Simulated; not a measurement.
# Predicting a coupling of KMnP from a short series in isotropic strain

One exchange coupling of KMnP was computed for several values of isotropic strain. Fit a simple law to all rows but one, and predict the row left out.

Program: an electronic-structure code. Level of theory: PBEsol; plane-wave spin-polarised DFT, collinear, default PAW files, exchange couplings from one run's states. Results are calculated unless marked as measured.

In doubt: couplings from runs with rigid moments are approximate, which bears on exchange couplings and what follows from them; warnings of the run leave room for a lower electronic state (in some of the runs), so energies may not be the lowest and differences between runs may mislead.

## 1. The structure

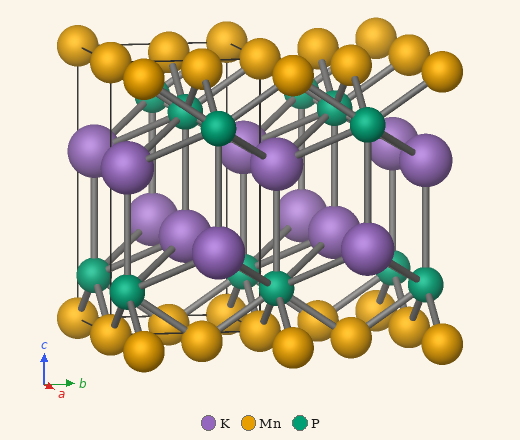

The cell as given, slightly off an axis (potassium purple, manganese orange, phosphorus teal). 2×2×1 cells are drawn. Some periodic images of atoms are drawn too.

## 2. The reference run

input.yaml

```yaml
crystal:
  lattice:
    - [4.275, 0.0, 0.0]
    - [0.0, 4.275, 0.0]
    - [0.0, 0.0, 7.668]
  atoms:
    - { symbol: K, position: [0.5, 0.0, 0.644] }
    - { symbol: K, position: [0.0, 0.5, 0.356] }
    - { symbol: Mn, position: [0.0, 0.0, 0.0], spin: 3.7 }
    - { symbol: Mn, position: [0.5, 0.5, 0.0], spin: -3.7 }
    - { symbol: P, position: [0.5, 0.0, 0.188] }
    - { symbol: P, position: [0.0, 0.5, 0.812] }
magnetization:
  spin_polarized: true
kpoints:
  mp_grid: { grid: [10, 10, 6] }
  band_path:
    path:
      - [0.0, 0.0, 0.0]
      - [0.0, 0.5, 0.0]
      - [0.5, 0.5, 0.0]
      - [0.0, 0.0, 0.0]
      - [0.0, 0.0, 0.5]
      - [0.0, 0.5, 0.5]
      - [0.5, 0.5, 0.5]
    npoints: 11
hamiltonian:
  xc: pbesol
scf:
  occupations: { method: fermi_dirac, width: 0.1 }
  lower_state_search: "off"
output:
  write_bands: true
  eigenstates:
    nscf_kmesh: { grid: [14, 14, 8] }
    top_band: c58
    exchange_couplings: { magnetic: [{ species: Mn }], moments: rigid }
checkpoint:
  read: ground.run
```

Started as:

```sh
dft run input.yaml --threads 4 --pin off --max-ram 8192MiB --backend cpu --events-out ev --progress --plain --runs-dir out
```

Numbers of over 12 decimals in the logs are rounded to 6 here.

Log:

```text
[...]
k-point 0 ↑: bands = [... 25 lower, 5.3913, 6.9069, 7.2328, 7.2328, 8.0628, 8.5128, 8.6448, 8.7882, ... 7 higher]
  k-point 1 ↑: bands = [... 25 lower, 5.3861, 6.7832, 7.2339, 7.2339, 8.1493, 8.4162, 8.7885, 9.0283, ... 7 higher]
  k-point 2 ↑: bands = [... 25 lower, 5.3757, 6.6105, 7.2362, 7.2362, 8.2350, 8.4671, 8.7890, 9.6113, ... 7 higher]
  k-point 83 ↓: bands = [... 25 lower, 5.1633, 5.1730, 5.8378, 5.9010, 8.1118, 8.1118, 8.6713, 8.8148, ... 7 higher]
[key lines of the parts left out:]
SCF converged after 3 iterations
Magnetization: 0.0000 μB (29.0000 up, 29.0000 down)
Free energy (F): -12251.504462 eV
Fermi energy:    7.563267 eV
```

Elapsed: 98 s, on 4 threads of Intel Xeon 6975P-C (Granite Rapids), shared host; peak memory 2.4 GiB; 6.3 min of CPU time.

The state is antiferromagnetic, the couplings are taken by the formula for rigid moments, and E = −Σ J_ij e_i·e_j over ordered pairs of unit vectors. The series follows the Mn–Mn pairs at 3.02 Å that are the strongest in this run. The other runs scale the cell and the atoms with it by 1 + ε, without relaxing, and converge the same order anew.

## 3. The series

| strain ε (%) | J (meV) | mean-field temperature (K) | largest moment (μB) | cheapest rotation on the mesh | gap |
| --- | --- | --- | --- | --- | --- |
| -4 | -62.6 | 1296 | 3.38 | negative | open |
| -2 | -59.69 | 1266 | 3.57 | negative | open |
| -1 | -57.55 | 1236 | 3.65 | negative | open |
| 0 | -55.04 | 1196 | 3.73 | negative | open |
| +1 | ? | ? | ? | ? | ? |
| +2 | -49.47 | 1102 | 3.86 | negative | open |
| +4 | -43.76 | 998 | 3.98 | negative | open |

The cheapest rotation is the lowest energy of a small turn of the moments; a negative one marks a state that is not the lowest by its couplings. Wanted: J at strain ε = +1 %.

## 4. The fit

J is a net of several terms, and no law is assured; as a first guess try a power of the distance, |J| ∝ d^(−n), a straight line of ln|J| against ln(1 + ε): ln|J| = a + b ln(1 + ε), with n = −b.

| x = ln(1 + ε) | y = ln\|J\| | x − x̄ | y − ȳ | fit |
| --- | --- | --- | --- | --- |
| -0.04082 | 4.137 | -0.0388 | 0.142 | 4.171 |
| -0.02020 | 4.089 | -0.0182 | 0.0947 | 4.077 |
| -0.01005 | 4.053 | -0.00804 | 0.0582 | 4.031 |
| 0 | 4.008 | 0.00201 | 0.0136 | 3.985 |
| 0.01980 | 3.901 | 0.0218 | -0.0931 | 3.895 |
| 0.03922 | 3.779 | 0.0412 | -0.216 | 3.806 |

With x̄ = -0.002009 and ȳ = 3.994, least squares gives b = Σ(x − x̄)(y − ȳ)/Σ(x − x̄)² = -4.560 and a = ȳ − b x̄ = 3.985. At x = 0.009950 the line gives y = 3.940, so J = -51.4 meV.

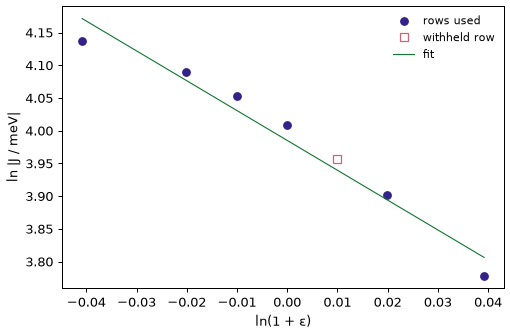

The straight-line fit, with the withheld run beside it.

## 5. Summary of results

```yaml
j_predicted_by_the_fit: -51.4 meV
j_of_the_withheld_run: -52.3 meV
mean_field_temperature_of_the_withheld_run: 1151 K
largest_moment_of_the_withheld_run: 3.80 μB
its_cheapest_rotation_and_gap: negative, open
```

What this shows: The fit predicts -51.4 meV, and the withheld run gave -52.3 meV: a miss of 1.7 %. The line holds the rows used within 4 % of J. The mean exponent is n = 4.6; between neighbouring rows it runs from 2.3 to 6.3. In 7 of the 7 runs the program gave no Tyablikov temperature (state not lowest). In every row the state is not the lowest by its own couplings, so another order may lie lower. Where the cheapest rotation is negative the state is not the lowest by its own couplings, or nearly so, and the mean-field temperature can be that of another order; the fit is made on J alone. At constrained moments the reference run gives -57.4 meV for these pairs.

What this leaves open: Computed site moments are counted inside spheres whose size follows the cell. Couplings at rigid moments can miss size and sign. Atoms were strained with the cell and not relaxed. Temperatures are mean-field values for classical spins, which lie above the model's own transition. Against total energies, these couplings put the other orders at 81 meV («antiferro q=(1/2,1/2,0) +−+−», self-consistent 131), 158 meV («antiferro q=(0,1/2,0) +−+−», self-consistent 188) and 430 meV («ferro ++», self-consistent 438) a magnetic atom above «antiferro +−» (free energies at a smearing of 0.1 eV; pairs out to 11.5 Å, the last 1 Å of which moves the sums by up to 1.2 meV; q in fractions of the reciprocal vectors of the smallest cell). The cell is a database entry; whether it is the phase that this substance takes at low temperature was not checked, so the results belong to this structure alone. Left out of this account: 3 Monte Carlo runs that failed a check (kept pairs that miss the full mean field or do not join the spins in all directions, a cold end out of equilibrium, or a doubtful anisotropy). The program's own search for lower states was off in the run that this rests on.

[Logs and program files are shortened in this print: banners, set-up blocks, solver, clock and traceback lines can be left out without a mark of their own.]

[Logs are printed without paths, hosts, clocks, repeated set-up lines and the standing remarks that a program may print on its own settings, such as how far it seeks lower states.]

[Hosts, paths, dates, database ids (printed as entryN), source tags and the programs' standing remarks are cut or masked in the printed files.]

[Where a cell is said to come from a database of computed structures, the database is the Materials Project.]
